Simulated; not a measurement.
# Single-point calculation of CdTe

System: CdTe (4 atoms in the cell).
Method: DFT PBEsol, scalar-relativistic, plane waves, PAW, no spin polarisation.

The structure derives from a Materials Project entry.

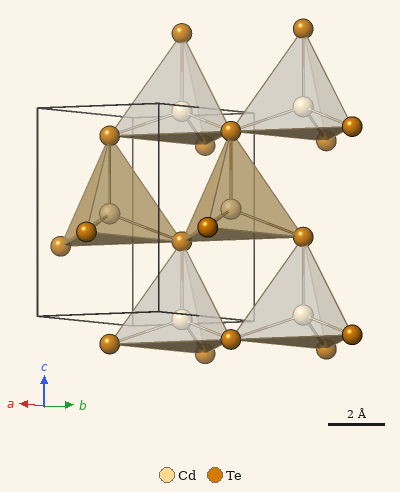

Figure 1. The structure (polyhedral view of the cell of the calculation, repeated 1 × 2 × 1, seen at an oblique angle; polyhedra are completed across the faces of the cell).

Input file:
```yaml
crystal:
  lattice:
    - [4.6332671542, 0.0, 0.0]
    - [-2.3166335771, 4.012527058, 0.0]
    - [0.0, 0.0, 7.60243218]
  atoms:
    - { symbol: Cd, position: [0.33333333, 0.66666667, 0.00036456] }
    - { symbol: Cd, position: [0.66666667, 0.33333333, 0.50036456] }
    - { symbol: Te, position: [0.33333333, 0.66666667, 0.37463544] }
    - { symbol: Te, position: [0.66666667, 0.33333333, 0.87463544] }
basis:
  ecutwfc: 420
kpoints:
  mp_grid: { grid: [6, 6, 4] }
hamiltonian:
  xc: pbesol
scf:
  occupations: { method: gaussian, width: 0.1 }
output:
  forces: true
  stress: true
  eigenvalues: true
```

Run on 2 threads of Intel Xeon @ 2.70GHz, 189 GiB of memory available, shared host.

Launch command:
```bash
dft run input.yaml --threads 2 --pin off --max-ram 5120MiB --backend cpu --events-out ev --progress --plain --runs-dir out
```

Log:
```
Engine: dft, x86_64-unknown-linux-gnu
Pseudopotentials: kind: paw
Pseudopotential: Cd, paw, valence charge 20, recommended cutoff 420 eV (normal), Cd.paw
Pseudopotential: Te, paw, valence charge 16, recommended cutoff 420 eV (normal), Te.paw
Functional definition: PBEsol
  exchange = pbesol_x
  correlation = pbesol_c
Crystal: 4 atoms, lattice volume = 141.338 Å³
Basis set: ecut = 420 eV, 2779 PW (Γ), exchange–correlation on 64×64×108 points (8 copies of the dense FFT grid, shifted against one another)
Bands: 44, of which v1, the nominal top of the filled ones, is band 36 counted from 1 (35 counted from 0)
Symmetry: 12 space group operations
Space group: P63mc (ITA 186), of the structure as read, at distance tolerance 5.2e-5 Å
k-points: 21 of 144 (time reversal used)
Non-local potential: Cd, projectors of the file, l = 0: 3, l = 1: 2, l = 2: 2, l = 3: 1
Non-local potential: Te, projectors of the file, l = 0: 2, l = 1: 2, l = 2: 2, l = 3: 2
PAW form: soft (Blöchl's): semilocal exchange-correlation on the pseudo side does not see the compensation charge
PAW frozen core: Cd, regenerated for the run's functional, and the local potential with it (the file was generated under x = pbe(κ = 0.804, μ = 0.2195149727645171), c = pbe(β = 0.06672455060314922))
PAW frozen core: Te, regenerated for the run's functional, and the local potential with it (the file was generated under x = pbe(κ = 0.804, μ = 0.2195149727645171), c = pbe(β = 0.06672455060314922))
PAW one-centre angular grid: Cd, 590 points (default); XC on 64 Gauss nodes
PAW one-centre angular grid: Te, 590 points (default); XC on 64 Gauss nodes
Initial density: superposition of atomic densities (neutral atoms: chi_scale 0, normalization atom), corrected by the library's trained network
Initial wavefunctions: pseudopotential atomic-orbital guess
Functional: x = pbesol(κ = 0.804, μ = 0.12345679012345678), c = pbesol(β = 0.046)
SCF iter   1: F=—  HF=-30172.656458 eV  |F-HF|=—  |Δ(HF+E_count)|=         —  Δρ=3.63e-3  dr2=2.38e-2  ethr=1.77e-3  ⟨swp⟩=7.5  Hψ=3760  notcnv=0
preconditioner: auto → Resta (q_TF=auto, 2.438 Å⁻¹)  ε∞=3.8  [insulator: Δε(μ)=0.554 eV  Ē_g=11.135 eV  σ=0.100 eV  W_gap=1.00  n_scr=34 (ndim 8)  ℏωp=18.7 eV  f_vac=0.200  D(μ)=0.00/eV (n_scr^D=0)  ε∞_Penn≈3.8]
SCF iter   2: F=—  HF=-30172.649927 eV  |F-HF|=—  |Δ(HF+E_count)|=   6.53e-3  Δρ=1.54e-3  dr2=5.95e-3  ethr=3.31e-5  ⟨swp⟩=2.0  Hψ=1470  notcnv=0
SCF iter   3: F=—  HF=-30172.649014 eV  |F-HF|=—  |Δ(HF+E_count)|=   9.13e-4  Δρ=3.63e-4  dr2=3.24e-4  ethr=8.27e-6  ⟨swp⟩=2.0  Hψ=1246  notcnv=0
automatic band count: iteration 3 solves 43 bands in place of 44: the levels show a gap, and the empty bands left out lie too high to hold charge; the band table lists the bands solved (type scf.n_extra_bands for more)
SCF iter   4: F=—  HF=-30172.649158 eV  |F-HF|=—  |Δ(HF+E_count)|=   1.44e-4  Δρ=1.80e-4  dr2=7.95e-5  ethr=4.51e-7  ⟨swp⟩=2.0  Hψ=1454  notcnv=0
SCF iter   5: F=—  HF=-30172.649219 eV  |F-HF|=—  |Δ(HF+E_count)|=   6.16e-5  Δρ=6.40e-5  dr2=1.15e-5  ethr=1.10e-7  ⟨swp⟩=2.0  Hψ=1246  notcnv=0
SCF iter   6: F=—  HF=-30172.649239 eV  |F-HF|=—  |Δ(HF+E_count)|=   1.93e-5  Δρ=2.09e-5  dr2=7.90e-7  ethr=1.60e-8  ⟨swp⟩=2.0  Hψ=1246  notcnv=0
SCF iter   7: F=-30172.649240 eV  HF=-30172.649240 eV  |F-HF|=6.44e-8  |Δ(HF+E_count)|=   1.54e-6  Δρ=6.11e-6  dr2=6.14e-8  ethr=1.39e-10  ⟨swp⟩=7.8  Hψ=4466  notcnv=0
SCF 1 converged in 7 iterations: F = -30172.649240 eV  dr2 = 6.14e-8
  greatest PAW one-centre occupation: 1.000 electrons in one spin orbital (limit 2), on the Cd atom at site 1 (counted from 0), in its partial waves of l = 0
SCF converged after 7 iterations
Free energy (F): -30172.649240 eV
Harris-Foulkes:  -30172.649240 eV  (|F-HF|=6.44e-8)
Internal energy: -30172.649240 eV  (E = F + TS)
E sigma→0 (E₀):  -30172.649240 eV
Entropy (-TS):   -0.000000 eV (-0.000 meV/atom)
Fermi energy:    7.119267 eV
--- Per-component energies (eV) ---
  E_band       = -1617.476357
  E_kinetic    = 1370.180221
  E_local      = -11030.754150  (includes V_loc(G=0)·N_el)
  E_nonlocal   = -542.298559
  E_hartree    = 5537.801171
  E_xc         = -596.326763
  E_vxc        = -648.699203  (∫ρ·V_xc dr)
  E_paw        = -17198.098835  (= ΣΔE_a)
  E_vpaw       = -1841.524401  (= ΣTr[D̂ρ^β])
  E_aug_tail   = -0.000345  (compensation charges beyond the density's cutoff)
  E_ewald      = -7714.585530
  E_core_change = 1.433550  (= ΣΔE_core)
  E_smearing   = -0.000000  (= −TS)
  E_closure    = 0.000000  (closes the sum)
  Σ components = -30172.649240   (vs F -30172.649240, Δ=0.00e0)
--- Forces (eV/Å), atoms counted from 1 ---
  atom   1  Cd     0.00000000    -0.00000000    -0.00453994
  atom   2  Cd     0.00000000     0.00000000    -0.00453994
  atom   3  Te     0.00000000    -0.00000000     0.00454138
  atom   4  Te    -0.00000000     0.00000000     0.00454138
  max |Σ_I F_I| component: 2.88e-6 eV/Å
--- Stress (GPa, compression-positive) ---
       -1.239576       0.000000      -0.000000
        0.000000      -1.239576       0.000000
       -0.000000       0.000000      -1.299301
  P = ⅓ Tr σ = -1.2595 GPa (-12.595 kbar)
--- Band table (eV; the first three rows and the last of 21) ---
  k-point 0: bands = ["-95.0998", "-95.0998", "-56.1925", "-56.1925", "-56.1925", "-56.1925", "-56.1925", "-56.1925", "-29.0967", "-29.0966", "-29.0942", "-29.0942", "-29.0941", "-29.0941", "-29.0876", "-29.0876", "-29.0873", "-29.0873", "-4.2064", "-3.8333", "-1.3225", "-1.3165", "-1.3165", "-1.2735", "-1.2735", "-1.1022", "-1.1022", "-1.0726", "-1.0726", "-0.7715", "2.5424", "6.0720", "6.0720", "6.7492", "6.8212", "6.8212", "7.4060", "8.3600", "11.3394", "11.3394", "11.5478", "12.4874", "12.4874"]
  k-point 1: bands = ["-95.0998", "-95.0998", "-56.1925", "-56.1925", "-56.1925", "-56.1925", "-56.1925", "-56.1925", "-29.0967", "-29.0967", "-29.0942", "-29.0942", "-29.0941", "-29.0941", "-29.0875", "-29.0875", "-29.0874", "-29.0874", "-4.1505", "-3.8856", "-1.3113", "-1.3113", "-1.2835", "-1.2810", "-1.2810", "-1.0969", "-1.0969", "-1.0759", "-1.0759", "-0.9166", "3.0053", "5.5333", "6.1700", "6.1700", "6.6974", "6.6974", "8.4006", "8.4795", "11.3084", "11.4519", "11.4519", "12.2332", "12.2332"]
  k-point 2: bands = ["-95.0998", "-95.0998", "-56.1925", "-56.1925", "-56.1925", "-56.1925", "-56.1925", "-56.1925", "-29.0967", "-29.0967", "-29.0942", "-29.0942", "-29.0942", "-29.0942", "-29.0875", "-29.0875", "-29.0875", "-29.0875", "-4.0163", "-4.0163", "-1.2973", "-1.2973", "-1.2973", "-1.2973", "-1.1474", "-1.1474", "-1.0855", "-1.0855", "-1.0855", "-1.0855", "4.1241", "4.1241", "6.4210", "6.4210", "6.4210", "6.4210", "8.7220", "8.7220", "11.7812", "11.7812", "11.7812", "11.7812", "11.9299"]
  k-point 20: bands = ["-95.0998", "-95.0998", "-56.1926", "-56.1926", "-56.1926", "-56.1926", "-56.1925", "-56.1925", "-29.0964", "-29.0964", "-29.0942", "-29.0942", "-29.0941", "-29.0941", "-29.0873", "-29.0873", "-29.0873", "-29.0873", "-3.7423", "-3.7423", "-1.2281", "-1.2281", "-1.2241", "-1.2241", "-1.1024", "-1.1024", "-1.0992", "-1.0992", "-0.6342", "-0.6342", "2.6817", "2.6817", "4.4661", "4.4661", "5.7144", "5.7144", "9.6210", "9.6210", "11.7827", "11.7827", "12.3103", "12.3103", "14.0717"]
```

Key numbers:

```csv
quantity,value
outcome,converged
space group (tolerance 0.01 Å),P6₃mc (186)
electrons treated,72
free energy,−30172.6492 eV
Fermi energy,7.119 eV
gap on the k-point mesh,0.58 eV
pressure,−1.26 GPa
largest force (length of the vector),0.005 eV/Å
wall time,4.5 s (CPU time 8.5 s)
peak memory,0.44 GiB
```
